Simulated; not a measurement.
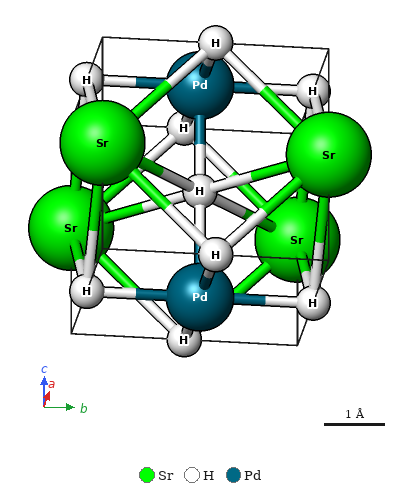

*The structure as given in the input (ball-and-stick view of the cell of the calculation, seen at an oblique angle). An atom can appear more than once, as a periodic image.*

## Band-structure calculation of SrPdH₃

SrPdH₃ (Pm-3m, 5 atoms in the cell), computed with DFT PBE, scalar-relativistic, plane waves, PAW, no spin polarisation.

The structure was made by a generator, so it may or may not be a known phase.

## Input
```yaml
crystal:
  lattice:
    - [3.8463779741, 0.0, 0.0]
    - [0.0, 3.8463779741, 0.0]
    - [0.0, 0.0, 3.845465914]
  atoms:
    - { symbol: Sr, position: [0.0, 0.0, 0.5] }
    - { symbol: H, position: [0.0, 0.5, 0.0] }
    - { symbol: H, position: [0.5, 0.0, 0.0] }
    - { symbol: H, position: [0.5, 0.5, 0.5] }
    - { symbol: Pd, position: [0.5, 0.5, 0.0] }
basis:
  ecutwfc: 420
kpoints:
  mp_grid: { grid: [10, 10, 10] }
  band_path:
    path:
      - [[0.0, 0.0, 0.0], [0.0, 0.50003952, 0.0], [0.50003952, 0.50003952, 0.0], [0.0, 0.0, 0.0], [0.50003952, 0.50003952, 0.49992095], [0.0, 0.50003952, 0.0]]
      - [[0.50003952, 0.50003952, 0.49992095], [0.50003952, 0.50003952, 0.0]]
    npoints: 14
hamiltonian:
  xc: pbe
scf:
  occupations: { method: gaussian, width: 0.1 }
  n_extra_bands: 12
output:
  forces: true
  stress: true
  eigenvalues: true
  populations: true
  dos: { projected: true, de: 0.02, nscf_kmesh: { grid: [12, 12, 12] } }
  bader: true
  write_density: true
  write_potential: true
  elf: true
  volumetric_format: npy
```

Run as:
```bash
dft run input.yaml --threads 1 --pin off --max-ram 2560MiB --backend cpu --events-out ev --progress --plain --runs-dir out
```

## The program's output
```
scf.n_extra_bands = 12 over 16 filled bands (N_el = 31.0): the run solves 28 bands
Engine: dft, x86_64-unknown-linux-gnu
Pseudopotentials: kind: paw
Pseudopotential: Sr, paw, valence charge 10, recommended cutoff 420 eV (normal), Sr.paw
Pseudopotential: H, paw, valence charge 1, recommended cutoff 420 eV (normal), H.paw
Pseudopotential: Pd, paw, valence charge 18, recommended cutoff 420 eV (normal), Pd.paw
Functional definition: PBE
  parameter kappa = 0.804
  parameter beta = 0.06672455060314922
  exchange = pbe_x(kappa = kappa, mu = beta*pi^2/3)
  correlation = pbe_c(beta = beta)
Crystal: 5 atoms, lattice volume = 56.892 Å³
Basis set: ecut = 420 eV, 1141 PW (Γ), exchange–correlation on 54×54×54 points (8 copies of the dense FFT grid, shifted against one another)
Bands: 28, of which v1, the nominal top of the filled ones, is band 16 counted from 1 (15 counted from 0)
Symmetry: 16 space group operations
Space group: P4/mmm (ITA 123), of the structure as read, at distance tolerance 3.8e-5 Å
k-points: 126 of 1000
Non-local potential: Sr, projectors of the file, l = 0: 3, l = 1: 2, l = 2: 2
Non-local potential: H, projectors of the file, l = 0: 2, l = 1: 1
Non-local potential: Pd, projectors of the file, l = 0: 2, l = 1: 2, l = 2: 2, l = 3: 1
PAW form: soft (Blöchl's): semilocal exchange-correlation on the pseudo side does not see the compensation charge
PAW one-centre angular grid: Sr, 110 points (default); XC on 64 Gauss nodes
PAW one-centre angular grid: H, 110 points (default); XC on 64 Gauss nodes
PAW one-centre angular grid: Pd, 590 points (default); XC on 64 Gauss nodes
Initial density: superposition of atomic densities (neutral atoms: chi_scale 0, normalization atom), corrected by the library's trained network
Initial wavefunctions: pseudopotential atomic-orbital guess
Functional: x = pbe(κ = 0.804, μ = 0.2195149727645171), c = pbe(β = 0.06672455060314922)
SCF iter   1: F=—  HF=-10567.250544 eV  |F-HF|=—  |Δ(HF+E_count)|=         —  Δρ=5.30e-3  dr2=1.61e-2  ethr=1.77e-3  ⟨swp⟩=6.5  Hψ=19425  notcnv=0  defer=223
preconditioner: auto → Resta (q_TF=auto, 2.466 Å⁻¹)  ε∞=3.2  [insulator: Δε(μ)=0.149 eV  Ē_g=15.270 eV  σ=0.100 eV  W_gap=0.65  n_scr=18 (ndim 8)  ℏωp=22.6 eV  f_vac=0.000  D(μ)=0.67/eV (n_scr^D=0)  ε∞_Penn≈3.2]
SCF iter   2: F=—  HF=-10567.249844 eV  |F-HF|=—  |Δ(HF+E_count)|=   6.99e-4  Δρ=2.73e-3  dr2=7.18e-3  ethr=5.19e-5  ⟨swp⟩=2.2  Hψ=5247  notcnv=0  defer=257
SCF iter   3: F=—  HF=-10567.248329 eV  |F-HF|=—  |Δ(HF+E_count)|=   1.52e-3  Δρ=7.98e-4  dr2=3.67e-4  ethr=2.32e-5  ⟨swp⟩=2.3  Hψ=3899  notcnv=0  defer=257
SCF iter   4: F=—  HF=-10567.248246 eV  |F-HF|=—  |Δ(HF+E_count)|=   8.34e-5  Δρ=1.44e-4  dr2=8.15e-6  ethr=1.18e-6  ⟨swp⟩=2.7  Hψ=4391  notcnv=0  defer=257
SCF iter   5: F=—  HF=-10567.248235 eV  |F-HF|=—  |Δ(HF+E_count)|=   1.08e-5  Δρ=4.53e-5  dr2=7.34e-7  ethr=2.63e-8  ⟨swp⟩=2.3  Hψ=4185  notcnv=0  defer=257
SCF iter   6: F=-10567.248235 eV  HF=-10567.248235 eV  |F-HF|=1.87e-10  |Δ(HF+E_count)|=   6.49e-8  Δρ=6.79e-6  dr2=1.43e-8  ethr=3.23e-10  ⟨swp⟩=15.4  Hψ=26043  notcnv=0
SCF 1 converged in 6 iterations: F = -10567.248235 eV  dr2 = 1.43e-8
  greatest PAW one-centre occupation: 0.999 electrons in one spin orbital (limit 2), on the Pd atom at site 4 (counted from 0), in its partial waves of l = 0
NSCF: frozen V_eff on 86 k-points
NSCF: frozen V_eff on 196 k-points
SCF converged after 6 iterations
Free energy (F): -10567.248235 eV
Harris-Foulkes:  -10567.248235 eV  (|F-HF|=1.87e-10)
Internal energy: -10567.244993 eV  (E = F + TS)
E sigma→0 (E₀):  -10567.246614 eV
Entropy (-TS):   -0.003242 eV (-0.648 meV/atom)
Fermi energy:    11.354700 eV
--- Per-component energies (eV) ---
  E_band       = -364.595863
  E_kinetic    = 800.073952
  E_local      = -3341.829926  (includes V_loc(G=0)·N_el)
  E_nonlocal   = 422.269764
  E_hartree    = 1268.664339
  E_xc         = -370.422036
  E_vxc        = -410.584450  (∫ρ·V_xc dr)
  E_paw        = -6446.225145  (= ΣΔE_a)
  E_vpaw       = -371.849796  (= ΣTr[D̂ρ^β])
  E_aug_tail   = -0.002781  (compensation charges beyond the density's cutoff)
  E_ewald      = -2899.773158
  E_smearing   = -0.003242  (= −TS)
  E_closure    = -0.000000  (closes the sum)
  Σ components = -10567.248235   (vs F -10567.248235, Δ=0.00e0)
--- Forces (eV/Å), atoms counted from 1 ---
  atom   1  Sr     0.00000000     0.00000000     0.00000000
  atom   2  H      0.00000000     0.00000000     0.00000000
  atom   3  H      0.00000000     0.00000000     0.00000000
  atom   4  H     -0.00000000    -0.00000000     0.00000000
  atom   5  Pd     0.00000000    -0.00000000     0.00000000
  max |Σ_I F_I| component: 5.34e-29 eV/Å
--- Stress (GPa, compression-positive) ---
        0.017352       0.000000       0.000000
        0.000000       0.017352       0.000000
        0.000000       0.000000       0.029780
  P = ⅓ Tr σ = 0.0215 GPa (0.215 kbar)
--- Band table (eV; the first three rows and the last of 126) ---
  k-point 0: bands = ["-73.7452", "-39.4840", "-39.4836", "-39.4836", "-24.3879", "-6.3171", "-6.3171", "-6.3170", "2.5782", "4.7089", "4.7098", "8.1639", "8.1640", "8.1640", "12.6970", "12.6982", "15.7927", "15.7927", "15.7969", "16.7540", "16.7554", "17.0889", "17.0898", "17.0898", "19.5331", "22.1423", "22.1423", "22.1447"]
  k-point 1: bands = ["-73.7451", "-39.4845", "-39.4836", "-39.4836", "-24.3858", "-6.3574", "-6.3145", "-6.3145", "2.7040", "4.7341", "4.7812", "8.1471", "8.1471", "8.1715", "12.3680", "12.6969", "15.3213", "15.3213", "15.4613", "16.4190", "17.0602", "17.0646", "17.6224", "17.6224", "20.0045", "22.4380", "22.4380", "22.6822"]
  k-point 2: bands = ["-73.7451", "-39.4860", "-39.4835", "-39.4835", "-24.3803", "-6.4610", "-6.3077", "-6.3077", "3.0569", "4.7986", "4.9777", "8.1037", "8.1037", "8.1916", "11.4009", "12.6960", "14.6125", "14.6125", "15.5438", "15.7111", "17.0010", "17.0585", "18.5483", "18.5483", "21.1862", "23.2142", "23.2142", "23.9765"]
  k-point 125: bands = ["-73.7447", "-39.4892", "-39.4889", "-39.4889", "-24.3266", "-6.5659", "-6.5654", "-6.5654", "6.3497", "6.3497", "6.3499", "7.6832", "7.6832", "7.6838", "8.2270", "8.2272", "12.1261", "16.9747", "16.9747", "16.9749", "18.1965", "18.1988", "18.1988", "18.3341", "18.3358", "19.8651", "28.4083", "28.4083"]
--- Löwdin populations: 5 sites ---
  site symbol       q [e]
     0     Sr      8.4680
     1      H      1.5406
     2      H      1.5406
     3      H      1.5406
     4     Pd     17.4008
  spilling = 0.016435 (of n_electrons = 31.000000)
--- Bader charges: 5 sites ---
  site symbol  charge [e]  shift [e]
     0     Sr      1.4192     0.0000
     1      H     -0.3576     0.0014
     2      H     -0.3576     0.0014
     3      H     -0.3574     0.0014
     4     Pd     -0.3466     0.0042
  estimated error of the sums over rays = 1.3e-3 e
```

## File populations.tsv
```
# site	symbol	l	j	q
# orbitals = lowdin
# n_electrons = 31.000000
# spilling = 0.016435
0	Sr	0_4S	-	1.975632
0	Sr	0_5S	-	0.497239
0	Sr	1_4P	-	5.995110
1	H	0_1S	-	1.540614
2	H	0_1S	-	1.540614
3	H	0_1S	-	1.540566
4	Pd	0_4S	-	1.997363
4	Pd	1_4P	-	5.997202
4	Pd	2_4D	-	9.406189
```

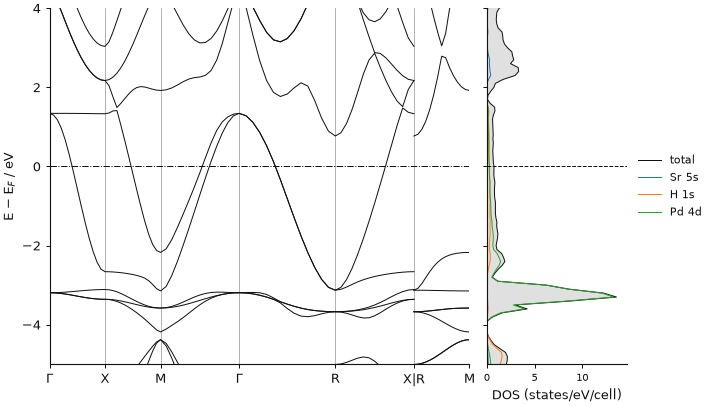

*Band structure along Γ–X–M–Γ–R–X|R–M and density of states (projected on Löwdin-orthogonalised atomic shells), with energies from the Fermi level.*

Bands cross the Fermi level: a metal at this level of theory.

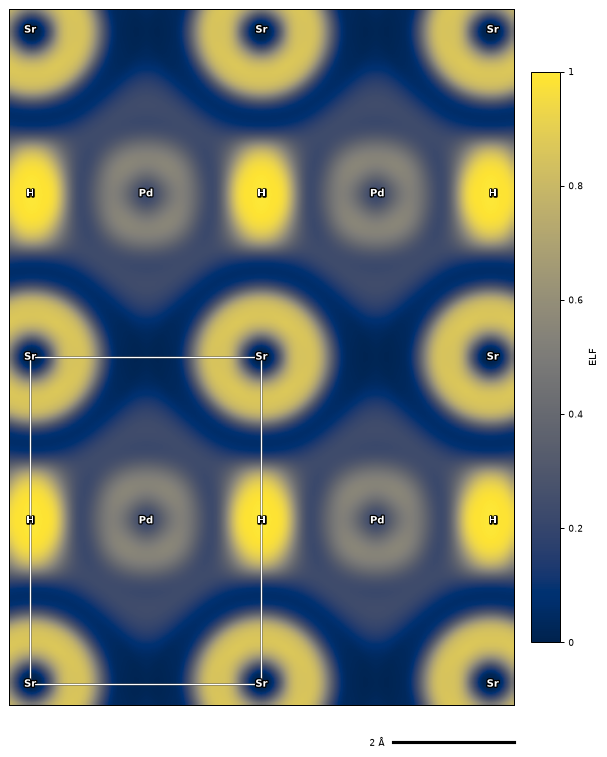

*ELF on the (101̄) plane of the conventional cell.*

The section cuts through Sr, H and Pd sites. Pd–H (1.92 Å): the ELF climbs to about 1 towards the hydrogen, as it does in any bond to H. Sr–H (2.72 Å): the ELF climbs to about 1 towards the hydrogen. The strong features right at Sr and Pd lie inside the PAW spheres (semicore, d or f shells) and say nothing about bonding. The fields are those of the smooth PAW valence density.

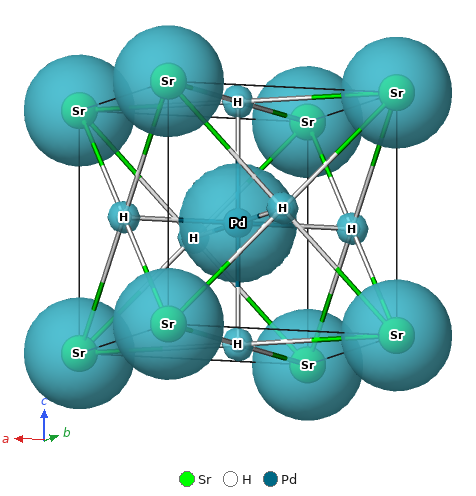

*Isosurface of the valence electron density at 1 e/Å³ (cyan), seen at an oblique angle. Sticks mark near contacts. The outline is the cell set on symmetry axes.*

At this value the density breaks into separate islands; it holds about 65 % of the electrons treated as valence (semicore included). It is pinched off along the Pd–H (1.92 Å) and Sr–H (2.72 Å) contacts. On the grid the lowest density along these lines, outside the cores, is 0.47 e/Å³ (Pd–H, 1.92 Å) and 0.1 e/Å³ (Sr–H, 2.72 Å).

## Summary

```csv
quantity,value
outcome,converged
space group (tolerance 0.01 Å),Pm-3m (221)
electrons treated,31
free energy,−10567.2482 eV
Fermi energy,11.355 eV
gap on the k-point mesh,none (metallic)
pressure,0.02 GPa
largest force (length of the vector),under 0.001 eV/Å
hardware,"1 thread of Intel Xeon @ 2.70GHz, 189 GiB of memory available, shared host"
wall time,56 s
peak memory,0.49 GiB
```
